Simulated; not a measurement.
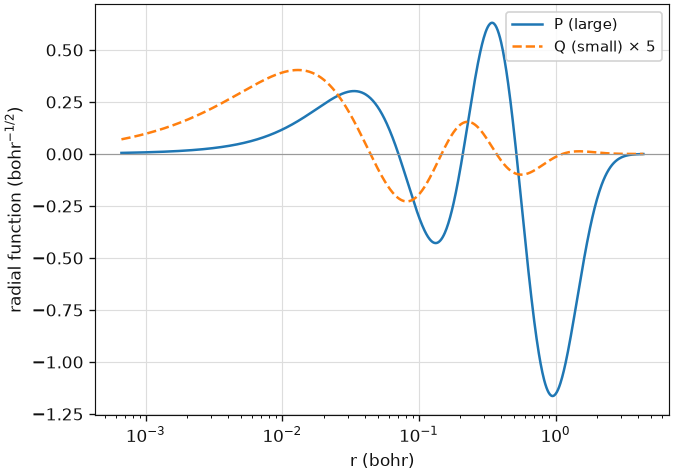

Figure 1. The large and small radial components of the 5p1/2 spinor. The spinor has κ = 1: the large component has l = 1 and 3 radial nodes (r = 0.0707, 0.209 and 0.517 bohr), the small one has l = 0. The small component carries 0.046 % of the norm; ⟨r⟩ = 1.04 bohr and the eigenvalue is −158.9 eV.

## Os⁷⁺: atomic calculation

Os⁷⁺ (Z = 76, 69 electrons) in the configuration [Xe] 4f13 5d2 (4f5/2: 5, 4f7/2: 8, 5d3/2: 2). Computed at this level: Dirac Kohn-Sham, PBE, spin-unpolarised, spherical densities, finite nucleus (the in-house radial solver).

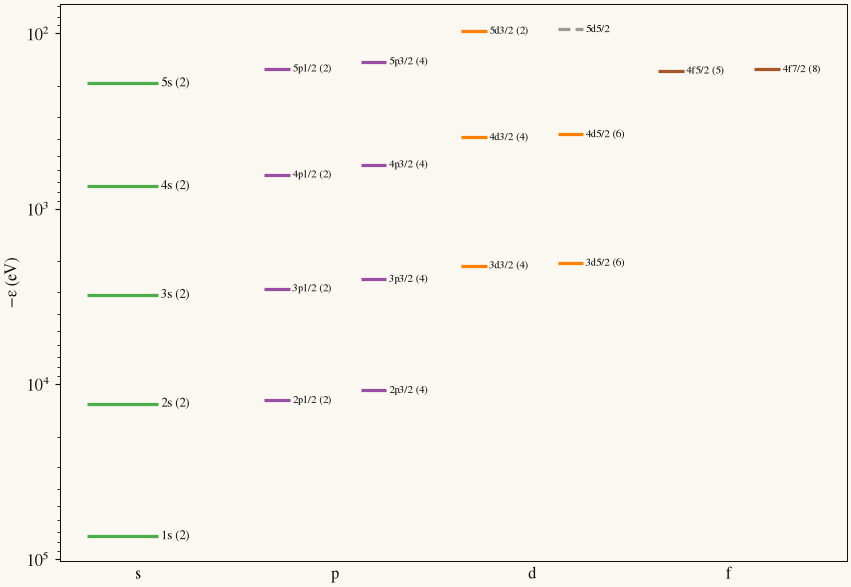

Figure 2. The occupied levels and a few empty ones, on a logarithmic scale of binding energy, are drawn (occupations in brackets, the lower j at the left of each column, empty levels dashed). The highest occupied level is 5d3/2 at −96.7 eV. The highest 6 occupied levels, from the top down, are 5d3/2 (−96.7 eV), 5p3/2 (−144.7 eV), 5p1/2 (−158.9 eV), 4f7/2 (−160.2 eV), 4f5/2 (−163.1 eV), 5s (−192.2 eV). The lowest empty level drawn is 5d5/2 at −94.7 eV. Spin-orbit splittings: 5d 1.94 eV, 5p 14.2 eV, 4f 2.94 eV, 4d 14.7 eV. The open 4f shell lies under a filled one.

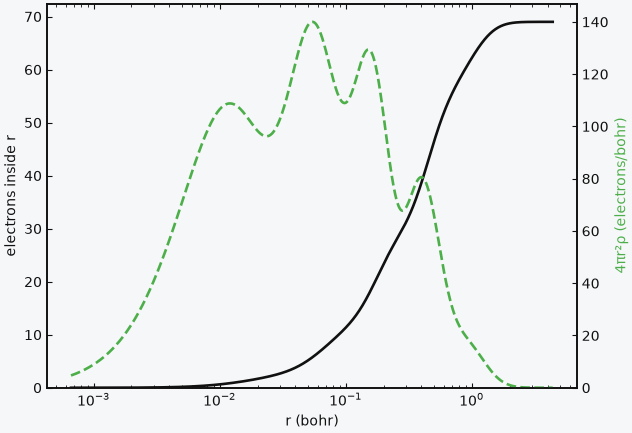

Figure 3. The number of electrons inside radius r (solid) and the radial density 4πr²ρ (dashed). The count levels off at 69 electrons. Half of them lie within 0.347 bohr, 90 % within 0.997 bohr and 99 % within 1.75 bohr. The radial density has minima at 0.0235, 0.0984 and 0.283 bohr, where the count stands at 2.0, 11.1 and 29.9; these part the shells that the density resolves.

These pictures come from the run below.

### The input
```
Z 76
configuration [Xe] 4f5 4f8 5d2 5d0
relativity Dirac
functional pbe,pbe
spin unpolarised
j_filling energy
nucleus finite rms 5.4126 fm
c 137.035999084
```

Energies in input and log are in hartree, lengths in bohr (the nuclear radius in fm).

### Log
```
1s1/2   1   2.0000       -2713.83637900
2s1/2   1   2.0000        -475.76571216
2p1/2   1   2.0000        -455.77707562
2p3/2   1   4.0000        -399.51426045
3s1/2   1   2.0000        -113.93087986
3p1/2   1   2.0000        -104.96814487
3p3/2   1   4.0000         -92.69783475
3d3/2   1   4.0000         -77.65010891
3d5/2   1   6.0000         -74.99250384
4s1/2   1   2.0000         -27.26366602
4p1/2   1   2.0000         -23.49494102
4p3/2   1   4.0000         -20.59262691
4d3/2   1   4.0000         -14.39699424
4d5/2   1   6.0000         -13.85617226
4f5/2   1   5.0000          -5.99555459
4f7/2   1   8.0000          -5.88753633
5s1/2   1   2.0000          -7.06367378
5p1/2   1   2.0000          -5.83792551
5p3/2   1   4.0000          -5.31673180
5d3/2   1   2.0000          -3.55230788
5d5/2   1   0.0000          -3.48097643
Etot -17265.111292172078
Ekin 19590.65451989657
Encl -42974.10417671299
Eh 6455.136047584636
Exc -336.7976829402969
err 2.8891259859417978e-09
it 15
```

### Orbitals

```
orbital  occupation  energy (eV)  ⟨r⟩ (bohr)  outer maximum (bohr)
     1s           2     −73847.2     0.01774                0.0110
     2s           2     −12946.2     0.07427                0.0636
  2p1/2           2     −12402.3     0.06131                0.0471
  2p3/2           4     −10871.3     0.06950                0.0542
     3s           2      −3100.2      0.1934                 0.179
  3p1/2           2      −2856.3      0.1835                 0.167
  3p3/2           4      −2522.4      0.1986                 0.182
  3d3/2           4      −2113.0      0.1734                 0.142
  3d5/2           6      −2040.6      0.1781                 0.146
     4s           2     −741.882      0.4308                 0.405
  4p1/2           2     −639.330      0.4345                 0.404
  4p3/2           4     −560.354      0.4676                 0.434
  4d3/2           4     −391.762      0.4795                 0.428
  4d5/2           6     −377.046      0.4905                 0.438
     5s           2     −192.212      0.9723                 0.900
  4f5/2           5     −163.147      0.5349                 0.400
  4f7/2           8     −160.208      0.5418                 0.404
  5p1/2           2     −158.858       1.041                 0.951
  5p3/2           4     −144.676       1.118                  1.02
  5d3/2           2      −96.663       1.339                  1.19
  5d5/2           0      −94.722       1.365                  1.21
```

### Slater integrals of the outer shells (hartree)

```csv
integral,value
"F0(5d3/2,5d3/2)",0.6718
"F2(5d3/2,5d3/2)",0.3605
"F4(5d3/2,5d3/2)",0.2443
"F0(5d3/2,5p3/2)",0.7272
"F2(5d3/2,5p3/2)",0.3819
"G1(5d3/2,5p3/2)",0.4751
"G3(5d3/2,5p3/2)",0.2987
"F0(5d3/2,5p1/2)",0.7457
"F2(5d3/2,5p1/2)",0.3792
"G1(5d3/2,5p1/2)",0.4503
"G3(5d3/2,5p1/2)",0.2833
"F0(5d3/2,4f7/2)",0.8452
"F2(5d3/2,4f7/2)",0.2266
"F4(5d3/2,4f7/2)",0.1111
"G1(5d3/2,4f7/2)",0.0802
"G3(5d3/2,4f7/2)",0.0756
"G5(5d3/2,4f7/2)",0.0606
"F0(5d3/2,5d5/2)",0.6651
"F2(5d3/2,5d5/2)",0.3569
"F4(5d3/2,5d5/2)",0.2418
```

### Summary

```tsv
quantity	value
outcome	converged
total energy	−17265.1113 hartree
kinetic energy	19590.6545 hartree
electron–nucleus energy	−42974.1042 hartree
Hartree energy	6455.1360 hartree
exchange–correlation energy	−336.797683 hartree
radius at density 0.001 e/bohr³	2.67 bohr
SCF iterations	15
hardware	1 CPU thread, shared host
```

The run behind this needed 0.17 s (wall time) on one thread (processor not recorded).
